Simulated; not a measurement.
# Na: a relaxation

Wanted: a converged relaxation for Na, and a check of what comes out. The structure is shown as the input types it.

Program: an electronic-structure code. Level of theory: DFT, PBEsol, PAW with the program's default frozen-core files, scalar-relativistic; relaxation of cell and atoms. These are calculated values, not measurements.

## 1. The system as given

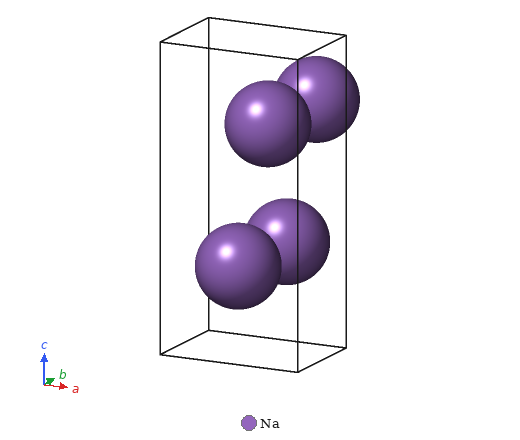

The starting structure, seen slightly off an axis (sodium purple). 1×2×1 cells are drawn.

As a file:

```
Na
1.0
     3.76700    0.00000    0.00000
    -1.88350    3.26232    0.00000
     0.00000    0.00000    6.15400
Na
2
Direct
  0.33333 0.66667 0.25000
  0.66667 0.33333 0.75000
```

## 2. Input and run

Contents of input.yaml:

```yaml
crystal:
  lattice:
    - [3.76700000002, 0.0, 0.0]
    - [-1.88350000001, 3.26231769607, 0.0]
    - [0.0, 0.0, 6.154]
  atoms:
    - { symbol: Na, position: [0.333333333333, 0.666666666667, 0.25] }
    - { symbol: Na, position: [0.666666666667, 0.333333333333, 0.75] }
kpoints:
  mp_grids: { grid: [12, 12, 6] }
scf:
  occupations: { method: fermi_dirac, width: 0.08 }
  max_iter: 50
hamiltonian:
  xc: pbesol
  pseudopotentials: { kind: paw }
relax:
  f_tol: 0.002
  max_steps: 80
  cell: {}
output:
  forces: true
  stress: true
```

Command:

```bash
dft run input.yaml --threads 1 --pin off --max-ram 3072MiB --backend cpu --events-out ev --progress --plain --runs-dir out
```

The program printed:

```text
Error: YAML parse error: error: line 10 column 3: unknown field `mp_grids`, expected one of mp_grid, list, band_path, initial_grid, further_shifts
  --> <input>:10:3
   |
 8 |     - { symbol: Na, position: [0.666666666667, 0.333333333333, 0.75…
 9 | kpoints:
10 |   mp_grids: { grid: [12, 12, 6] }
   |   ^ unknown field `mp_grids`, expected one of mp_grid, list, band_path, initial_grid, further_shifts
11 | scf:
12 |   occupations: { method: fermi_dirac, width: 0.08 }
   |
```

It took 0.03 s on 1 thread of Intel Xeon Platinum 8488C (Sapphire Rapids), shared host; peak memory 0.027 GiB.

## 3. What went wrong

The program refused the input before any cycle. Its message: «line 10 column 3: unknown field `mp_grids`, expected one of mp_grid, list, band_path, initial_grid, further_shifts»

Look at the input: kpoints.mp_grids.grid is [12, 12, 6]; kpoints.mp_grid.grid is missing. A key is misspelt, and the program accepts no key that it doesn't know.

Remedy: spell the key as the program lists it.

## 4. Second try

Besides the cure, the input differs in scf.max_iter.

input.yaml, as its differences from that of step 2:

```diff
@@ -9,6 +9,5 @@
 kpoints:
-  mp_grids: { grid: [12, 12, 6] }
+  mp_grid: { grid: [12, 12, 6] }
 scf:
   occupations: { method: fermi_dirac, width: 0.08 }
-  max_iter: 50
 hamiltonian:
```

Command:

```bash
dft run input.yaml --threads 1 --pin off --max-ram 3072MiB --backend cpu --events-out ev --progress --plain --runs-dir out
```

Excerpt of the output:

```text
[...]
Basis set: ecut = 420 eV, 1473 PW (Γ), exchange–correlation on 54×54×90 points (8 copies of the dense FFT grid, shifted against one another)
[...]
k-points: 76 of 864
[...]
SCF iter   1: F=—  HF=-2951.750061 eV  |F-HF|=—  |Δ(HF+E_count)|=         —  Δρ=1.57e-3  dr2=8.62e-4  ethr=1.77e-3  ⟨swp⟩=4.1  Hψ=4961  notcnv=0
preconditioner: auto → Kerker (q_TF=auto, 2.148 Å⁻¹)  [metal: Δε(μ)=0.142 eV  Ē_g=4.755 eV  σ=0.080 eV  W_gap=0.36  n_scr=10 (ndim 8)  ℏωp=6.0 eV  f_vac=0.000  D(μ)=0.92/eV (n_scr^D=2)]
SCF iter   2: F=—  HF=-2951.748689 eV  |F-HF|=—  |Δ(HF+E_count)|=   1.37e-3  Δρ=6.16e-4  dr2=1.96e-4  ethr=4.79e-6  ⟨swp⟩=2.7  Hψ=2265  notcnv=0
[...]
relax step   1: F+E_penalty+E_count = -2951.74866428 eV  Δ(F+E_penalty+E_count) = +0.000e0 eV  max|allowed force component| = 1.446e-19 eV/Å  Δτ_max = 0.0000 Å  P = -0.278 GPa  Ω = 75.627 Å³  (6 SCF iters, dr2 threshold 1.00e-7 eV, accepted)
[...]
relax step   2: F+E_penalty+E_count = -2951.74955392 eV  Δ(F+E_penalty+E_count) = -8.896e-4 eV  max|allowed force component| = 7.228e-20 eV/Å  Δτ_max = 0.0000 Å  P = -0.228 GPa  Ω = 75.067 Å³  energy of the carried Pulay correction = +3.358e-6 eV  (3 SCF iters
[...]
Basis set: ecut = 420 eV, 1389 PW (Γ), exchange–correlation on 54×54×90 points (8 copies of the dense FFT grid, shifted against one another)
[...]
relax step   3: F+E_penalty+E_count = -2951.75123046 eV  Δ(F+E_penalty+E_count) = -1.677e-3 eV  max|allowed force component| = 1.084e-19 eV/Å  Δτ_max = 0.0000 Å  P = +0.013 GPa  Ω = 72.659 Å³  energy of the carried Pulay correction = +1.808e-5 eV  (4 SCF iters
Basis set: ecut = 420 eV, 1389 PW (Γ), exchange–correlation on 50×50×90 points (8 copies of the dense FFT grid, shifted against one another)
[...]
SCF iter   4: F=—  HF=-2951.751200 eV  |F-HF|=—  |Δ(HF+E_count)|=  3.32e-10  Δρ=4.11e-7  dr2=2.01e-10  ethr=3.08e-11  ⟨swp⟩=1.0  Hψ=988  notcnv=0
SCF iter   5: F=-2951.751200 eV  HF=-2951.751200 eV  |F-HF|=1.23e-11  |Δ(HF+E_count)|=  4.55e-13  Δρ=1.99e-7  dr2=1.61e-11  ethr=1.00e-12  ⟨swp⟩=3.3  Hψ=4263  notcnv=0
[...]
relax step   4: F+E_penalty+E_count = -2951.75119979 eV  Δ(F+E_penalty+E_count) = +3.066e-5 eV  max|allowed force component| = 7.228e-20 eV/Å  Δτ_max = 0.0000 Å  P = +0.014 GPa  Ω = 72.659 Å³  stress off target by 1.68e-2 GPa  SCF on the basis re-selected at t
[...]
SCF converged after 5 iterations
Free energy (F): -2951.751200 eV
[...]
E sigma→0 (E₀):  -2951.741683 eV
[...]
Fermi energy:    1.765814 eV
[...]
  P = ⅓ Tr σ = 0.0144 GPa (0.144 kbar)
--- Relaxed structure (3 steps of the walk, 3 accepted, 1 SCFs on fresh bases) ---
[...]
```

It took 6.7 s on 1 thread of Intel Xeon Platinum 8488C (Sapphire Rapids), shared host; peak memory 0.41 GiB.

## 5. Results

```
                           quantity                      value
                          first try                    refused
                              cause             a misspelt key
                         second try                  converged
energy (zero set by the potentials)              -2951.7512 eV
                           pressure                   0.01 GPa
                    gap on the mesh  none (metal on this mesh)
                      largest force                 0.000 eV/Å
```

**Reading.** With the input mended the run converges.
